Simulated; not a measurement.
# Li on the Ge site in Ge₃N₄: how the atoms around it move

Li on the Ge site in Ge₃N₄, a crystal with space group P6₃/m: neutral, in a supercell of 56 atoms whose total spin moment was set to 3 μB. The atoms were relaxed with PBEsol.

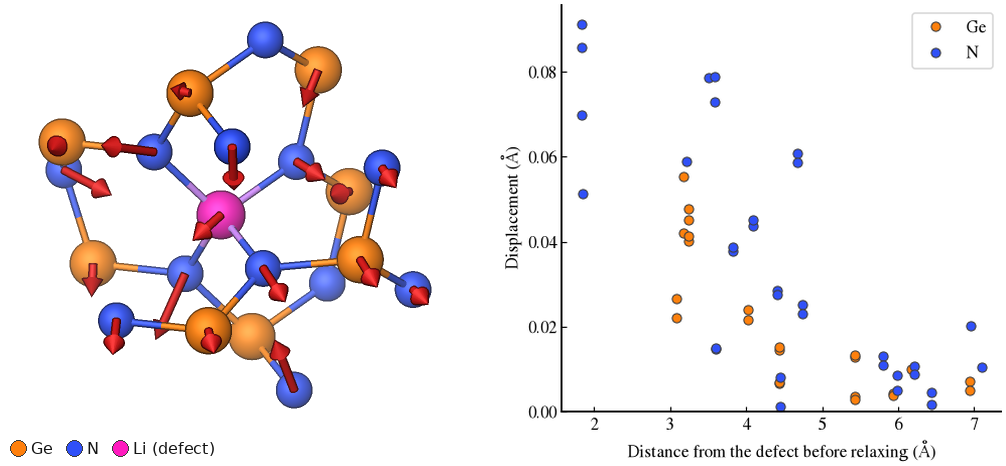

Left: the surroundings of the defect before relaxing, with arrows 16 times as long as the displacements. Right: how far each other atom moves.

The nearest neighbours of the Li atom are four N. Their distance from it grows from 1.84 to 1.90 Å on average. The largest displacement of another atom is 0.09 Å; beyond 4.0 Å, half the shortest distance between a defect and its periodic image, no atom moves by more than 0.07 Å.

Run time: 2.6 min on 4 threads of Arm Neoverse V1, shared host (relaxation of atoms, PBEsol, spin-polarised, LiGe23N32, 56 atoms, k-mesh 1×1×1, cutoff 420 eV).
